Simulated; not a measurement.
# Lu2Ti2O7 (Fd-3m): from the cell to its phonons, part 2 of 3

Wanted: phonon frequencies of Lu2Ti2O7 (Fd-3m) and what follows from them.

DFT PBEsol, scalar-relativistic, plane waves, PAW; PAW set soft_1.

So far. Step 3 (Tight relaxation): The largest force component left is 0.14 meV/Å and the pressure is 0.000 GPa, within the tolerances set. The cell now holds 11.24 Å³/atom. The relaxed cell has a = 9.964 Å (conventional setting).

## 4. Linear response at the zone centre

The zone centre comes first: it holds the modes that light can see, as far as symmetry allows. The response to a homogeneous field gives the Born charges and the dielectric tensor, and its change with displacement the Raman tensors.

input.yaml

```yaml
crystal:
  lattice:
    - [0.0, 4.9819930367, 4.9819930367]
    - [4.9819930367, 0.0, 4.9819930367]
    - [4.9819930367, 4.9819930367, 0.0]
  atoms:
    - { symbol: Lu, position: [0.625, 0.625, 0.125] }
    - { symbol: Lu, position: [0.625, 0.125, 0.625] }
    - { symbol: Lu, position: [0.125, 0.625, 0.625] }
    - { symbol: Lu, position: [0.625, 0.625, 0.625] }
    - { symbol: Ti, position: [0.125, 0.125, 0.625] }
    - { symbol: Ti, position: [0.125, 0.625, 0.125] }
    - { symbol: Ti, position: [0.625, 0.125, 0.125] }
    - { symbol: Ti, position: [0.125, 0.125, 0.125] }
    - { symbol: O, position: [0.75, 0.75, 0.75] }
    - { symbol: O, position: [0.5, 0.5, 0.5] }
    - { symbol: O, position: [0.0423704618, 0.4576295382, 0.0423704618] }
    - { symbol: O, position: [0.7923704618, 0.2076295382, 0.7923704618] }
    - { symbol: O, position: [0.0423704618, 0.0423704618, 0.4576295382] }
    - { symbol: O, position: [0.4576295382, 0.0423704618, 0.0423704618] }
    - { symbol: O, position: [0.0423704618, 0.4576295382, 0.4576295382] }
    - { symbol: O, position: [0.4576295382, 0.4576295382, 0.0423704618] }
    - { symbol: O, position: [0.4576295382, 0.0423704618, 0.4576295382] }
    - { symbol: O, position: [0.2076295382, 0.7923704618, 0.7923704618] }
    - { symbol: O, position: [0.7923704618, 0.2076295382, 0.2076295382] }
    - { symbol: O, position: [0.2076295382, 0.7923704618, 0.2076295382] }
    - { symbol: O, position: [0.7923704618, 0.7923704618, 0.2076295382] }
    - { symbol: O, position: [0.2076295382, 0.2076295382, 0.7923704618] }
kpoints:
  mp_grid: { grid: [4, 4, 4] }
hamiltonian:
  xc: pbesol
  pseudopotentials: { kind: paw, paw: { folder: soft_1 }, xc_functional: pbe }
scf:
  occupations: { method: fixed }
output:
  eigenvalues: true
phonons:
  method: dfpt
  dielectric: true
  rigid_motions: translations
  raman: true
```

On the command line:

```console
> dft run input.yaml --threads 16 --pin off --max-ram 61440MiB --backend cuda --events-out ev --progress --plain --runs-dir out --max-vram 78GiB
```

Numbers of over 12 decimals in the logs are rounded to 6 here.

What it wrote:

```text
[...]
concurrent solve slots: 12 of 16 are kept, ahead of what memory takes: no pass of the eigensolver takes more rounds on 12
[...]
Crystal: 22 atoms, lattice volume = 247.309 Å³
Basis set: ecut = 420 eV, 4909 PW (Γ), exchange–correlation on 96×96×96 points (8 copies of the dense FFT grid, shifted against one another)
Bands: 140, of which v1, the nominal top of the filled ones, is band 116 counted from 1 (115 counted from 0)
Symmetry: 48 space group operations
k-points: 36 of 64 (irreducible under 1 space group operation, time reversal used)
[...]
SCF iter   1: F=—  HF=-76245.785169 eV  |F-HF|=—  |Δ(HF+E_count)|=         —  Δρ=1.03e-1  dr2=4.11e1  ethr=3.10e-3  ⟨swp⟩=5.0  Hψ=17918  notcnv=0  defer=683
[...]
SCF iter   2: F=—  HF=-76236.916100 eV  |F-HF|=—  |Δ(HF+E_count)|=    8.87e0  Δρ=3.82e-2  dr2=5.58e0  ethr=3.10e-3  ⟨swp⟩=4.1  Hψ=15145  notcnv=0  defer=617
[...]
SCF iter  16: F=-76234.129725 eV  HF=-76234.129725 eV  |F-HF|=0.00e0  |Δ(HF+E_count)|=  4.37e-11  Δρ=1.33e-7  dr2=3.69e-11  ethr=1.00e-12  ⟨swp⟩=20.4  Hψ=54865  notcnv=0
SCF 1 converged in 16 iterations: F = -76234.129725 eV  dr2 = 3.69e-11
[...]
NSCF: frozen V_eff on 1 k-points
[...]
DFPT response loops at q = (0, 0, 0) (fractional): preconditioner auto → Resta (q_TF=auto, 2.699 Å⁻¹)  ε∞=4.8 (no band partly filled); β = 1.00, the filter's whole step (`scf.mixing.beta` (0.50) is not read by the response loops at its default; to damp them type it under 1.00, their step now; it binds the ground state too); Anderson in place of MSR1; while a model of the screening serves, it and β = 1 on shorter waves in the place of filter and β
[...]
SCF 1 converged in 11 iterations: F = -76232.864115 eV  dr2 = 8.25e-12
[...]
SCF converged after 16 iterations
[...]
ω (cm⁻¹)  modes    IR ((D/Å)²/amu)  static Raman (Å⁴/amu)  depolarisation
        -29.25      2           193.9226                 0.0000               —
        -26.05      3             0.0000                 0.0000               —
         42.83      3             0.0000                 0.0000               —
         45.29      2             0.0000                 0.0000               —
         54.08      1             0.0304                 0.0000               —
         71.67      2            92.8054                 0.0000               —
        119.21      1             0.1650                 0.0000               —
        137.14      2            84.6078                 0.0000               —
        159.52      2             0.0000                 0.0000               —
        189.57      1             0.3647                 0.0000               —
        201.12      2            44.7195                 0.0000               —
        221.11      1             0.0000                 0.0000               —
        251.99      3             0.0000                 0.0000               —
        289.40      3             0.0000                 0.0000               —
        299.11      1             6.5653                 0.0000               —
        299.44      3             0.0000               793.9156           0.750
        323.79      2             0.0000               168.3056           0.750
        351.06      1             0.0000                 0.0000               —
        371.43      2           187.2005                 0.0000               —
        386.01      1             0.0000                 0.0000               —
        427.45      1             0.0063                 0.0000               —
        427.48      2             0.1579                 0.0000               —
        439.78      3             0.0000                26.9643           0.750
        472.61      2             0.0000                 0.0000               —
        498.00      1             0.0000               954.7660           0.000
        521.83      1             5.7780                 0.0000               —
        531.31      2            15.6139                 0.0000               —
        556.51      3             0.0000                 0.0000               —
        564.45      3             0.0000                 0.3402           0.750
        598.19      3             0.0000                 0.0000               —
        711.72      1           296.6040                 0.0000               —
        787.20      3             0.0000                 4.2441           0.750
  optical modes at Γ + LO–TO along q̂ = [0.0000, 0.0000, 1.0000]:
      ω (cm⁻¹)  modes    IR ((D/Å)²/amu)  static Raman (Å⁴/amu)  depolarisation
        -29.25      2           193.9226                 0.0000               —
        -26.05      3             0.0000                 0.0000               —
         42.83      3             0.0000                 0.0000               —
         45.29      2             0.0000                 0.0000               —
         54.08      1             0.0304                 0.0000               —
         71.67      2            92.8054                 0.0000               —
        119.21      1             0.1650                 0.0000               —
        137.14      2            84.6078                 0.0000               —
        159.52      2             0.0000                 0.0000               —
        189.57      1             0.3647                 0.0000               —
        201.12      2            44.7195                 0.0000               —
        221.11      1             0.0000                 0.0000               —
        251.99      3             0.0000                 0.0000               —
        289.40      3             0.0000                 0.0000               —
        299.11      1             6.5653                 0.0000               —
        299.44      3             0.0000               793.9156           0.750
        323.79      2             0.0000               168.3056           0.750
        351.06      1             0.0000                 0.0000               —
        371.43      2           187.2005                 0.0000               —
        386.01      1             0.0000                 0.0000               —
        427.45      1             0.0063                 0.0000               —
        427.48      2             0.1579                 0.0000               —
        439.78      3             0.0000                26.9643           0.750
        472.61      2             0.0000                 0.0000               —
        498.00      1             0.0000               954.7660           0.000
        521.83      1             5.7780                 0.0000               —
        531.31      2            15.6139                 0.0000               —
        556.51      3             0.0000                 0.0000               —
        564.45      3             0.0000                 0.3402           0.750
        598.19      3             0.0000                 0.0000               —
        711.72      1           296.6040                 0.0000               —
        787.20      3             0.0000                 4.2441           0.750
```

Wall time 59 s (1 × NVIDIA GB200 with 16 threads of Arm Neoverse V2, shared host); peak memory 5.9 GiB; 6.5 min of CPU time.

Numbers from this step:

- sum-rule residual before enforcement: 6.61e-5 eV/Å²
- miss of the charge sum rule: 0.005177 e
- estimated error of the dielectric tensor: 0.02752
- estimated error of the Born charges: 0.1372 e
- point group: m-3m
- highest optical mode at the zone centre (no LO-TO term): 787.2 cm⁻¹
- lowest optical zone-centre mode: -29.25 cm⁻¹
- mean high-frequency dielectric constant: 6.100
- largest Born charge (third of the trace): 6.680 e
- top of the zone-centre spectrum with the field: 787.2 cm⁻¹

Without the LO-TO term. Patterns of degenerate modes are one choice out of their space. Modes at Γ, with each element's share of the kinetic energy (negative means imaginary); the lowest 24 and highest 6 of 66:

| mode | frequency (cm⁻¹) | symmetry | Lu % | Ti % | O % |
| --- | --- | --- | --- | --- | --- |
| 1 | -29.2 | T1u | 10 | 83 | 7 |
| 2 | -29.2 | T1u | 10 | 83 | 7 |
| 3 | -29.2 | T1u | 10 | 83 | 7 |
| 4 | -26.1 | T2u | 89 | 11 | 0 |
| 5 | -26.1 | T2u | 89 | 11 | 0 |
| 6 | -26.1 | T2u | 89 | 11 | 0 |
| 7 | 0.0 | acoustic | 63 | 17 | 20 |
| 8 | 0.0 | acoustic | 63 | 17 | 20 |
| 9 | 0.0 | acoustic | 63 | 17 | 20 |
| 10 | 42.8 | T2u | 11 | 88 | 1 |
| 11 | 42.8 | T2u | 11 | 88 | 1 |
| 12 | 42.8 | T2u | 11 | 88 | 1 |
| 13 | 45.3 | Eu | 95 | 2 | 3 |
| 14 | 45.3 | Eu | 95 | 2 | 3 |
| 15 | 71.7 | T1u | 66 | 3 | 31 |
| 16 | 71.7 | T1u | 66 | 3 | 31 |
| 17 | 71.7 | T1u | 66 | 3 | 31 |
| 18 | 137.1 | T1u | 33 | 3 | 64 |
| 19 | 137.1 | T1u | 33 | 3 | 64 |
| 20 | 137.1 | T1u | 33 | 3 | 64 |
| 21 | 159.5 | Eu | 1 | 22 | 77 |
| 22 | 159.5 | Eu | 1 | 22 | 77 |
| 23 | 201.1 | T1u | 21 | 3 | 76 |
| 24 | 201.1 | T1u | 21 | 3 | 76 |
| 61 | 598.2 | T2u | 0 | 1 | 99 |
| 62 | 598.2 | T2u | 0 | 1 | 99 |
| 63 | 598.2 | T2u | 0 | 1 | 99 |
| 64 | 787.2 | T2g | 0 | 0 | 100 |
| 65 | 787.2 | T2g | 0 | 0 | 100 |
| 66 | 787.2 | T2g | 0 | 0 | 100 |

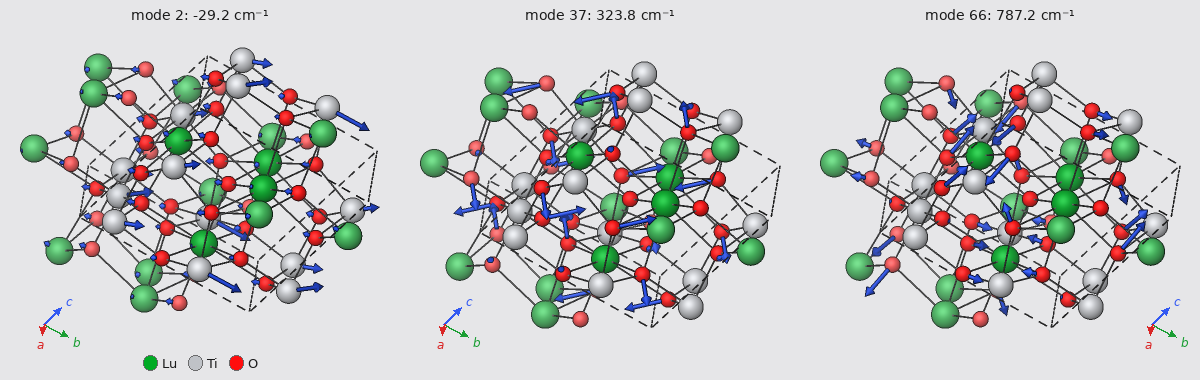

Displacement patterns of modes 2, 37 and 66 at Γ; arrows are exaggerated. Some periodic images of atoms are drawn too.

Optical modes at the zone centre, without and with the macroscopic field of the longitudinal modes; each column is sorted by frequency, so a row need not hold one and the same mode. Modes with and without the field, by row, the first 40 of 63 rows:

| rank among optical modes | no field (cm⁻¹) | q along (1, 0, 0) (cm⁻¹) |
| --- | --- | --- |
| 1 | -29.2 | -29.2 |
| 2 | -29.2 | -29.2 |
| 3 | -29.2 | -26.1 |
| 4 | -26.1 | -26.1 |
| 5 | -26.1 | -26.1 |
| 6 | -26.1 | 42.8 |
| 7 | 42.8 | 42.8 |
| 8 | 42.8 | 42.8 |
| 9 | 42.8 | 45.3 |
| 10 | 45.3 | 45.3 |
| 11 | 45.3 | 54.1 |
| 12 | 71.7 | 71.7 |
| 13 | 71.7 | 71.7 |
| 14 | 71.7 | 119.2 |
| 15 | 137.1 | 137.1 |
| 16 | 137.1 | 137.1 |
| 17 | 137.1 | 159.5 |
| 18 | 159.5 | 159.5 |
| 19 | 159.5 | 189.6 |
| 20 | 201.1 | 201.1 |
| 21 | 201.1 | 201.1 |
| 22 | 201.1 | 221.1 |
| 23 | 221.1 | 252 |
| 24 | 252 | 252 |
| 25 | 252 | 252 |
| 26 | 252 | 289.4 |
| 27 | 289.4 | 289.4 |
| 28 | 289.4 | 289.4 |
| 29 | 289.4 | 299.1 |
| 30 | 299.4 | 299.4 |
| 31 | 299.4 | 299.4 |
| 32 | 299.4 | 299.4 |
| 33 | 323.8 | 323.8 |
| 34 | 323.8 | 323.8 |
| 35 | 351.1 | 351.1 |
| 36 | 371.4 | 371.4 |
| 37 | 371.4 | 371.4 |
| 38 | 371.4 | 386 |
| 39 | 386 | 427.4 |
| 40 | 427.5 | 427.5 |

Born charge (rows field, columns displacement) (e), principal values of the symmetric part by kind of site:

| atom | atoms with these values | low | middle | high | mean |
| --- | --- | --- | --- | --- | --- |
| Lu1 | 4 | 3.88 | 3.99 | 3.99 | 3.95 |
| Ti5 | 4 | 6.31 | 6.86 | 6.86 | 6.68 |
| O9 | 2 | -2.65 | -2.65 | -2.65 | -2.65 |
| O11 | 12 | -4.88 | -2.52 | -1.91 | -3.10 |

In full for O9:

```
-2.65  0.00  0.00
 0.00 -2.65  0.00
 0.00  0.00 -2.65
```

High-frequency dielectric tensor:

```
6.10 0.00 0.00
0.00 6.10 0.00
0.00 0.00 6.10
```

Transverse modes; imaginary modes are left out. Lines of the infrared spectrum (strongest = 100):

| position (cm⁻¹) | label | relative intensity |
| --- | --- | --- |
| 43 | T2u | 0.0 |
| 45 | Eu | 0.0 |
| 72 | T1u | 50 |
| 137 | T1u | 45 |
| 160 | Eu | 0.0 |
| 201 | T1u | 24 |
| 221 | A2u | 0.0 |
| 252 | T1g | 0.0 |
| 289 | T2u | 0.0 |
| 299 | T2g | 0.0 |
| 324 | Eg | 0.0 |
| 351 | A2u | 0.0 |
| 371 | T1u | 100 |
| 386 | A2u | 0.0 |
| 428 | T1u | 0.1 |
| 440 | T2g | 0.0 |
| 473 | Eu | 0.0 |
| 498 | A1g | 0.0 |
| 531 | T1u | 8.3 |
| 556 | T1g | 0.0 |
| 564 | T2g | 0.0 |
| 598 | T2u | 0.0 |
| 787 | T2g | 0.0 |

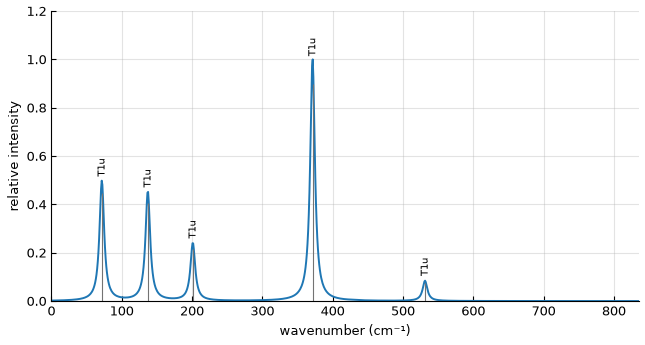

The infrared spectrum, broadened with Lorentzians of width 8 cm⁻¹; bars mark the lines.

Activity x (w_L - w)^4 (n + 1)/w, 532 nm, 300 K; imaginary modes are left out; modes without the macroscopic field alone. Raman lines, with heights relative to the strongest:

| position (cm⁻¹) | label | relative intensity |
| --- | --- | --- |
| 43 | T2u | 0.0 |
| 45 | Eu | 0.0 |
| 72 | T1u | 0.0 |
| 137 | T1u | 0.0 |
| 160 | Eu | 0.0 |
| 201 | T1u | 0.0 |
| 221 | A2u | 0.0 |
| 252 | T1g | 0.0 |
| 289 | T2u | 0.0 |
| 299 | T2g | 100 |
| 324 | Eg | 19 |
| 351 | A2u | 0.0 |
| 371 | T1u | 0.0 |
| 386 | A2u | 0.0 |
| 428 | T1u | 0.0 |
| 440 | T2g | 1.9 |
| 473 | Eu | 0.0 |
| 498 | A1g | 58 |
| 531 | T1u | 0.0 |
| 556 | T1g | 0.0 |
| 564 | T2g | 0.0 |
| 598 | T2u | 0.0 |
| 787 | T2g | 0.1 |

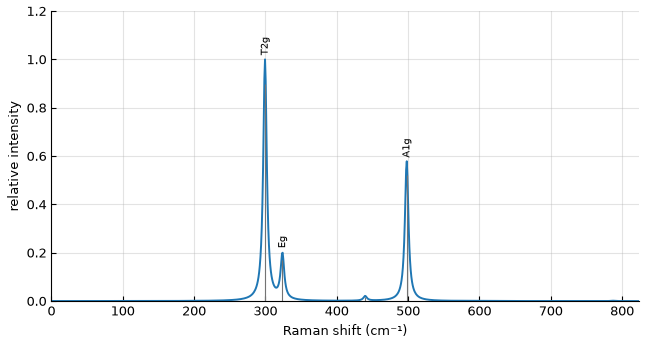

The Raman spectrum, broadened with Lorentzians of width 6 cm⁻¹; bars mark the lines.

Before it was imposed, the acoustic sum rule was missed by 6.6e-5 eV/Å² and the charge sum rule by 0.0052 e. Small misses are needed for a sound result but don't prove that mesh and cutoff are converged. The lowest optical mode is imaginary, 29.2i cm⁻¹, so the energy falls along it.

(Part 2 of 3 ends here.)

[Logs are printed without paths, hosts, clocks, repeated set-up lines and the standing remarks that a program may print on its own settings, such as how far it seeks lower states.]

[Hosts, paths, dates, database ids (printed as entryN), source tags and the programs' standing remarks are cut or masked in the printed files.]
